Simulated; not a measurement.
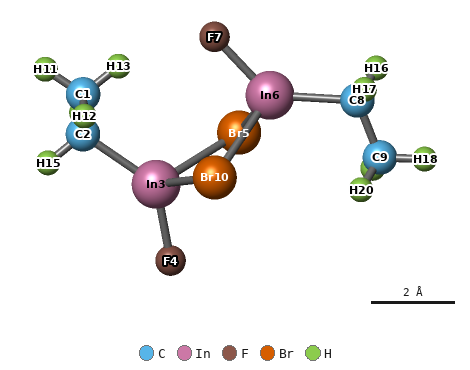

**Figure 1.** The input geometry (ball-and-stick view, seen at a tilt; atoms are numbered from 1 in the order of the input). Sticks mark near contacts. Bond lengths as drawn: Br–In 2.67 to 2.70 Å, C–C 1.52 Å, C–H 1.09 Å, C–In 2.14 Å and F–In 1.95 Å.

**Molecular dynamics of C4H10Br2F2In2 (part 1 of 2)**

C4H10Br2F2In2, SMILES C[CH2][In-]1([F])[Br+][In-]([F])([CH2]C)[Br+]1, computed with RKS BLYP/def2-SVP.

The geometry comes from this level: PBE0-D4/def2-TZVP. Figures and captions count atoms from 1; the log counts them from 0 in places.

## Input file
```yaml
crystal:
  periodic: [false, false, false]
  atoms:
    - {symbol: C, position_ang: [0.494508, -2.325498, -2.549812]}
    - {symbol: C, position_ang: [0.225249, -1.023941, -3.285571]}
    - {symbol: In, position_ang: [0.546491, 0.706649, -2.065731]}
    - {symbol: F, position_ang: [1.253312, 2.486797, -2.406702]}
    - {symbol: Br, position_ang: [-1.635321, 1.330935, -0.605892]}
    - {symbol: In, position_ang: [-0.566485, -0.210062, 1.295299]}
    - {symbol: F, position_ang: [-1.028781, -1.952256, 0.538799]}
    - {symbol: C, position_ang: [-0.691323, 0.661913, 3.243560]}
    - {symbol: C, position_ang: [-0.185511, 2.095013, 3.255698]}
    - {symbol: Br, position_ang: [1.857517, 0.067407, 0.203314]}
    - {symbol: H, position_ang: [0.294521, -3.175945, -3.209404]}
    - {symbol: H, position_ang: [1.534648, -2.402340, -2.225818]}
    - {symbol: H, position_ang: [-0.133249, -2.435478, -1.663383]}
    - {symbol: H, position_ang: [-0.813977, -0.948027, -3.612091]}
    - {symbol: H, position_ang: [0.860295, -0.902796, -4.165447]}
    - {symbol: H, position_ang: [-1.737780, 0.593186, 3.547247]}
    - {symbol: H, position_ang: [-0.112614, 0.016939, 3.907799]}
    - {symbol: H, position_ang: [-0.257519, 2.517889, 4.262354]}
    - {symbol: H, position_ang: [-0.764009, 2.737935, 2.588758]}
    - {symbol: H, position_ang: [0.860029, 2.161668, 2.947030]}
basis:
  gaussian: {orbitals: def2-SVP}
hamiltonian: {xc: {name: BLYP}}
md: {timestep: 0.5 fs, n_steps: 50, ensemble: nvt_langevin, temperature: 500, initial_velocities: maxwell_boltzmann, friction: 0.01, seed: 254}
```

Command:
```bash
dft run in.yaml --threads 11 --pin off --events-out ev --progress --plain --max-ram 166912MiB --backend cuda --devices 0, --max-vram 75GiB
```

## What the program printed
```
Functional definition: BLYP
  name "BLYP"
  cite "Becke, Phys. Rev. A 38, 3098 (1988) doi:10.1103/PhysRevA.38.3098"
  cite "Lee, Yang & Parr, Phys. Rev. B 37, 785 (1988) doi:10.1103/PhysRevB.37.785"
  parameter beta = 0.0042
  parameter a = 0.04918
  parameter b = 0.132
  parameter c = 0.2533
  parameter d = 0.349
  exchange = b88_x(beta = beta)
  correlation = lyp_c(a = a, b = b, c = c, d = d)
2830 factors; their error is unknown
mean field evaluation 1: about -160132.2193 eV, gradient 1.1e2 eV
mean field evaluation 2: about -159985.4739 eV, gradient 2.7e2 eV
mean field evaluation 4: about -160159.2732 eV, gradient 3.6e1 eV
mean field evaluation 8: about -160161.7648 eV, gradient 7.1e-1 eV
mean field evaluation 16: about -160161.5824 eV, gradient 4.4e-3 eV
mean field -160161.58236493 eV, -5885.8295904914 hartree, gradient 4.0e-5 eV, S^2 0.000000; 0 other end points of the search recorded, 0 dependent functions left out
the calculation of the forces begins
reference -160161.58288676 eV, -5885.8296096685 hartree; 82, 82 occupied and 168, 168 virtual orbitals, 2830 factors
md step     0: t =     0.00 fs  T =   475.0 K  F+E_penalty+E_count = -160161.58236493 eV  E_kin = 1.227970 eV  (33 SCF iters)
these checks for a lower state are left out or cut short: starts, cluster_reference, orbital_swaps, neighbouring_geometries, increment
2830 factors; their error is unknown
mean field -160161.54256544 eV, -5885.8281278871 hartree, gradient 1.2e-5 eV, S^2 0.000000; 0 other end points of the search recorded, 0 dependent functions left out
the calculation of the forces begins
reference -160161.54308722 eV, -5885.8281470623 hartree; 82, 82 occupied and 168, 168 virtual orbitals, 2830 factors
md step     1: t =     0.50 fs  T =   475.4 K  F+E_penalty+E_count = -160161.54256544 eV  E_kin = 1.229076 eV  (34 SCF iters)
[... from here on the SCF iterations and repeated set-up lines of each step are left out, up to the last step ...]
md step     2: t =     1.00 fs  T =   436.4 K  F+E_penalty+E_count = -160161.47113003 eV  E_kin = 1.128309 eV  (34 SCF iters)
md step     3: t =     1.50 fs  T =   402.2 K  F+E_penalty+E_count = -160161.39028402 eV  E_kin = 1.039641 eV  (34 SCF iters)
md step     4: t =     2.00 fs  T =   385.8 K  F+E_penalty+E_count = -160161.32136597 eV  E_kin = 0.997356 eV  (34 SCF iters)
md step     5: t =     2.50 fs  T =   375.8 K  F+E_penalty+E_count = -160161.27353058 eV  E_kin = 0.971478 eV  (34 SCF iters)
md step     6: t =     3.00 fs  T =   368.3 K  F+E_penalty+E_count = -160161.24966252 eV  E_kin = 0.952115 eV  (34 SCF iters)
md step     7: t =     3.50 fs  T =   357.4 K  F+E_penalty+E_count = -160161.23966191 eV  E_kin = 0.923879 eV  (35 SCF iters)
md step     8: t =     4.00 fs  T =   361.2 K  F+E_penalty+E_count = -160161.23078526 eV  E_kin = 0.933860 eV  (35 SCF iters)
md step     9: t =     4.50 fs  T =   357.3 K  F+E_penalty+E_count = -160161.21398212 eV  E_kin = 0.923721 eV  (35 SCF iters)
md step    10: t =     5.00 fs  T =   352.8 K  F+E_penalty+E_count = -160161.18201017 eV  E_kin = 0.912181 eV  (35 SCF iters)
md step    11: t =     5.50 fs  T =   336.7 K  F+E_penalty+E_count = -160161.13772640 eV  E_kin = 0.870503 eV  (35 SCF iters)
md step    12: t =     6.00 fs  T =   305.8 K  F+E_penalty+E_count = -160161.09206783 eV  E_kin = 0.790448 eV  (35 SCF iters)
md step    13: t =     6.50 fs  T =   284.5 K  F+E_penalty+E_count = -160161.04754126 eV  E_kin = 0.735488 eV  (35 SCF iters)
md step    14: t =     7.00 fs  T =   265.7 K  F+E_penalty+E_count = -160161.00337123 eV  E_kin = 0.686787 eV  (35 SCF iters)
md step    15: t =     7.50 fs  T =   247.6 K  F+E_penalty+E_count = -160160.97087366 eV  E_kin = 0.640161 eV  (35 SCF iters)
md step    16: t =     8.00 fs  T =   247.7 K  F+E_penalty+E_count = -160160.96438878 eV  E_kin = 0.640247 eV  (35 SCF iters)
md step    17: t =     8.50 fs  T =   268.3 K  F+E_penalty+E_count = -160160.98848983 eV  E_kin = 0.693693 eV  (35 SCF iters)
md step    18: t =     9.00 fs  T =   274.4 K  F+E_penalty+E_count = -160161.03575585 eV  E_kin = 0.709307 eV  (35 SCF iters)
md step    19: t =     9.50 fs  T =   294.4 K  F+E_penalty+E_count = -160161.09298776 eV  E_kin = 0.761189 eV  (34 SCF iters)
md step    20: t =    10.00 fs  T =   316.4 K  F+E_penalty+E_count = -160161.15093549 eV  E_kin = 0.818038 eV  (35 SCF iters)
md step    21: t =    10.50 fs  T =   349.9 K  F+E_penalty+E_count = -160161.20308156 eV  E_kin = 0.904629 eV  (35 SCF iters)
md step    22: t =    11.00 fs  T =   368.7 K  F+E_penalty+E_count = -160161.23044794 eV  E_kin = 0.953235 eV  (35 SCF iters)
md step    23: t =    11.50 fs  T =   374.2 K  F+E_penalty+E_count = -160161.22471005 eV  E_kin = 0.967292 eV  (35 SCF iters)
md step    24: t =    12.00 fs  T =   351.1 K  F+E_penalty+E_count = -160161.19580151 eV  E_kin = 0.907697 eV  (35 SCF iters)
md step    25: t =    12.50 fs  T =   346.8 K  F+E_penalty+E_count = -160161.15787936 eV  E_kin = 0.896535 eV  (35 SCF iters)
md step    26: t =    13.00 fs  T =   342.6 K  F+E_penalty+E_count = -160161.12609998 eV  E_kin = 0.885795 eV  (35 SCF iters)
md step    27: t =    13.50 fs  T =   342.5 K  F+E_penalty+E_count = -160161.11190084 eV  E_kin = 0.885511 eV  (35 SCF iters)
md step    28: t =    14.00 fs  T =   356.5 K  F+E_penalty+E_count = -160161.11462235 eV  E_kin = 0.921676 eV  (35 SCF iters)
md step    29: t =    14.50 fs  T =   364.7 K  F+E_penalty+E_count = -160161.13053188 eV  E_kin = 0.942705 eV  (35 SCF iters)
md step    30: t =    15.00 fs  T =   404.0 K  F+E_penalty+E_count = -160161.15047307 eV  E_kin = 1.044392 eV  (36 SCF iters)
md step    31: t =    15.50 fs  T =   401.0 K  F+E_penalty+E_count = -160161.16155100 eV  E_kin = 1.036546 eV  (36 SCF iters)
md step    32: t =    16.00 fs  T =   382.1 K  F+E_penalty+E_count = -160161.15958143 eV  E_kin = 0.987900 eV  (36 SCF iters)
md step    33: t =    16.50 fs  T =   366.2 K  F+E_penalty+E_count = -160161.14755457 eV  E_kin = 0.946654 eV  (35 SCF iters)
md step    34: t =    17.00 fs  T =   358.2 K  F+E_penalty+E_count = -160161.13029264 eV  E_kin = 0.925982 eV  (35 SCF iters)
md step    35: t =    17.50 fs  T =   346.8 K  F+E_penalty+E_count = -160161.10922958 eV  E_kin = 0.896517 eV  (36 SCF iters)
md step    36: t =    18.00 fs  T =   341.3 K  F+E_penalty+E_count = -160161.08964316 eV  E_kin = 0.882372 eV  (36 SCF iters)
md step    37: t =    18.50 fs  T =   359.5 K  F+E_penalty+E_count = -160161.07336172 eV  E_kin = 0.929387 eV  (36 SCF iters)
md step    38: t =    19.00 fs  T =   349.2 K  F+E_penalty+E_count = -160161.06300451 eV  E_kin = 0.902755 eV  (36 SCF iters)
md step    39: t =    19.50 fs  T =   339.1 K  F+E_penalty+E_count = -160161.06666880 eV  E_kin = 0.876562 eV  (35 SCF iters)
md step    40: t =    20.00 fs  T =   350.3 K  F+E_penalty+E_count = -160161.08708529 eV  E_kin = 0.905555 eV  (35 SCF iters)
md step    41: t =    20.50 fs  T =   364.1 K  F+E_penalty+E_count = -160161.12949261 eV  E_kin = 0.941229 eV  (35 SCF iters)
md step    42: t =    21.00 fs  T =   379.1 K  F+E_penalty+E_count = -160161.19078421 eV  E_kin = 0.979988 eV  (36 SCF iters)
md step    43: t =    21.50 fs  T =   413.4 K  F+E_penalty+E_count = -160161.24676679 eV  E_kin = 1.068702 eV  (35 SCF iters)
md step    44: t =    22.00 fs  T =   422.1 K  F+E_penalty+E_count = -160161.27389304 eV  E_kin = 1.091299 eV  (35 SCF iters)
md step    45: t =    22.50 fs  T =   419.1 K  F+E_penalty+E_count = -160161.26845693 eV  E_kin = 1.083440 eV  (35 SCF iters)
md step    46: t =    23.00 fs  T =   391.3 K  F+E_penalty+E_count = -160161.24052046 eV  E_kin = 1.011507 eV  (36 SCF iters)
md step    47: t =    23.50 fs  T =   388.7 K  F+E_penalty+E_count = -160161.20256723 eV  E_kin = 1.004881 eV  (35 SCF iters)
md step    48: t =    24.00 fs  T =   377.7 K  F+E_penalty+E_count = -160161.16951877 eV  E_kin = 0.976515 eV  (36 SCF iters)
md step    49: t =    24.50 fs  T =   380.6 K  F+E_penalty+E_count = -160161.15592236 eV  E_kin = 0.983943 eV  (36 SCF iters)
these checks for a lower state are left out or cut short: starts, cluster_reference, orbital_swaps, neighbouring_geometries, increment
2830 factors; their error is unknown
mean field evaluation 416: about -160161.1647 eV, gradient 3.1e-1 eV
mean field -160161.16489780 eV, -5885.8142488574 hartree, gradient 1.6e-5 eV, S^2 0.000000; 0 other end points of the search recorded, 0 dependent functions left out
the calculation of the forces begins
reference -160161.16542412 eV, -5885.8142681993 hartree; 82, 82 occupied and 168, 168 virtual orbitals, 2830 factors
2830 factors; their error is unknown
mean field -160161.16489780 eV, -5885.8142488574 hartree, gradient 2.3e-5 eV, S^2 0.000000; 1 other end points of the search recorded, 0 dependent functions left out
the calculation of the forces begins
reference -160161.16542412 eV, -5885.8142681993 hartree; 82, 82 occupied and 168, 168 virtual orbitals, 2830 factors
md step    50: t =    25.00 fs  T =   382.4 K  F+E_penalty+E_count = -160161.16489780 eV  E_kin = 0.988507 eV  (36 SCF iters)
```

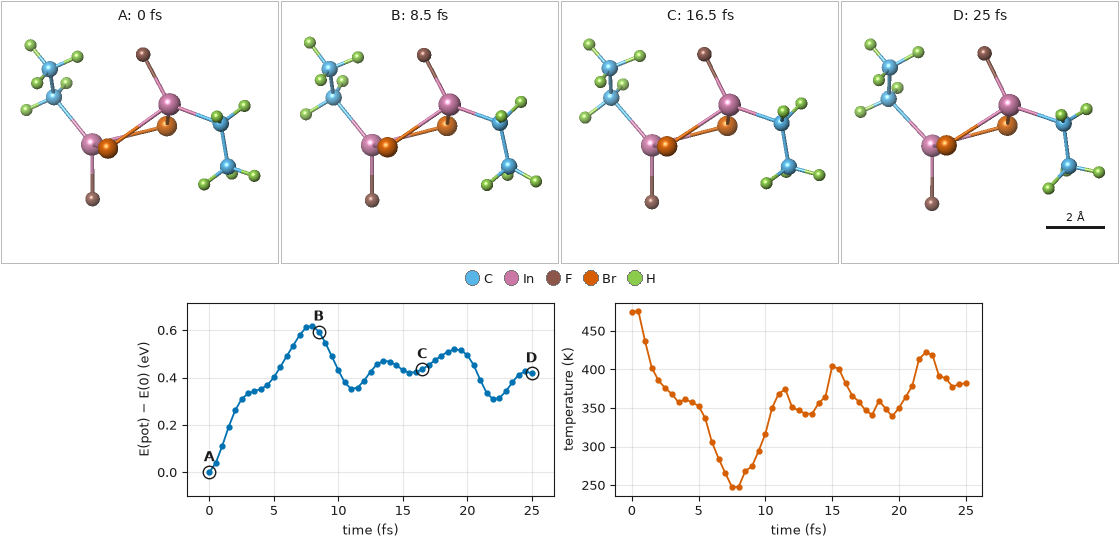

**Figure 2.** Frames of the molecular dynamics (ball-and-stick, seen at a tilt) above the curves, on which the letters mark them. The trajectory kept here has 51 frames over 25 fs. The temperature starts at 475 K, ranges from 248 to 475 K and averages 372 K over the second half. The potential energy ends 0.417 eV above its first value. After an unweighted best fit of the last frame on the first, the root-mean-square displacement is 0.17 Å, and H18 has moved furthest (0.30 Å).

```
Total energy: -160161.16542412 eV, -5885.8142681993 hartree
Atom 0 at     0.470653    -2.424013    -2.461335 Å, force     0.630556     0.996916     0.983250 eV/Å
Atom 1 at     0.423561    -1.101158    -3.321377 Å, force    -0.928147    -0.526883     1.718309 eV/Å
Atom 2 at     0.551967     0.754219    -2.092610 Å, force     0.710800     0.527782    -0.731150 eV/Å
Atom 3 at     1.420414     2.577858    -2.403960 Å, force    -0.438563    -0.731019     0.082238 eV/Å
Atom 4 at    -1.614194     1.350089    -0.581332 Å, force    -0.595509     0.507977    -0.275538 eV/Å
Atom 5 at    -0.551692    -0.185456     1.331925 Å, force    -0.430839    -0.509210     0.880272 eV/Å
Atom 6 at    -1.115199    -1.955572     0.605845 Å, force    -0.130831    -0.292702    -0.067934 eV/Å
Atom 7 at    -0.728968     0.691558     3.365147 Å, force     0.744018     0.395612    -1.614180 eV/Å
Atom 8 at    -0.245280     2.133534     3.229322 Å, force     2.317406    -0.351720     0.354325 eV/Å
Atom 9 at     1.790305    -0.066270     0.157485 Å, force     1.114173    -0.027128     0.307209 eV/Å
Atom 10 at     0.276196    -3.245342    -3.124742 Å, force    -0.079864    -1.028293    -0.894112 eV/Å
Atom 11 at     1.510494    -2.580682    -2.018137 Å, force    -0.871556     0.147490    -0.366817 eV/Å
Atom 12 at    -0.273840    -2.564629    -1.611528 Å, force     0.518703     0.709823    -0.634306 eV/Å
Atom 13 at    -0.536864    -0.927793    -3.809887 Å, force    -0.559058    -0.181864    -0.242589 eV/Å
Atom 14 at     1.176828    -1.061148    -4.084052 Å, force     0.999687     0.089381    -0.655769 eV/Å
Atom 15 at    -1.778276     0.790954     3.542948 Å, force    -1.364140    -0.575950     0.344131 eV/Å
Atom 16 at    -0.234169     0.021691     4.062694 Å, force     0.293771    -0.170814     0.498181 eV/Å
Atom 17 at    -0.627533     2.642415     4.098117 Å, force     0.104118     0.867306     1.064583 eV/Å
Atom 18 at    -0.724358     2.626822     2.403343 Å, force    -0.384591     0.486756    -1.013308 eV/Å
Atom 19 at     0.909323     2.301058     3.120797 Å, force    -1.650131    -0.333460     0.263202 eV/Å
Dipole moment:    -0.185287    -0.165285     0.318559 e Å
```

## Trajectory as extended XYZ (Å, eV, eV/Å), 11 of the 51 frames kept, from step=0 to step=50
```
20
Properties=species:S:1:pos:R:3:forces:R:3 step=0 time_fs=0.0 energy=-160161.58237 temperature=475.0
C     0.4945   -2.3255   -2.5498   -0.0276   0.0423  -0.0329
C     0.2252   -1.0239   -3.2856   -0.0085  -0.2920  -0.0662
In    0.5465    0.7066   -2.0657   -0.0890  -0.2908  -0.1471
F     1.2533    2.4868   -2.4067    0.3769   0.9337  -0.2240
Br   -1.6353    1.3309   -0.6059   -0.6904   0.4602  -0.1199
In   -0.5665   -0.2101    1.2953   -0.0170   0.1860   0.3316
F    -1.0288   -1.9523    0.5388   -0.2638  -0.9350  -0.3455
C    -0.6913    0.6619    3.2436    0.0257   0.2005   0.1997
C    -0.1855    2.0950    3.2557   -0.0251  -0.0686   0.0053
Br    1.8575    0.0674    0.2033    0.8095  -0.0591   0.2434
H     0.2945   -3.1759   -3.2094   -0.0986  -0.4553  -0.3286
H     1.5346   -2.4023   -2.2258    0.5213  -0.0693   0.1611
H    -0.1332   -2.4355   -1.6634   -0.2926  -0.0734   0.4407
H    -0.8140   -0.9480   -3.6121   -0.5133   0.0901  -0.1669
H     0.8603   -0.9028   -4.1654    0.3224   0.1184  -0.4340
H    -1.7378    0.5932    3.5472   -0.5314  -0.0719   0.1259
H    -0.1126    0.0169    3.9078    0.2835  -0.3631   0.3009
H    -0.2575    2.5179    4.2624   -0.0289   0.2401   0.5171
H    -0.7640    2.7379    2.5888   -0.2794   0.3471  -0.3196
H     0.8600    2.1617    2.9470    0.5259   0.0602  -0.1415
```

Run time: the run behind this (20 atoms in its input) needed 37 s of wall time on one NVIDIA H100 GPU, with 11 threads of AMD EPYC 7R13. The host was shared, and the program was a development build.
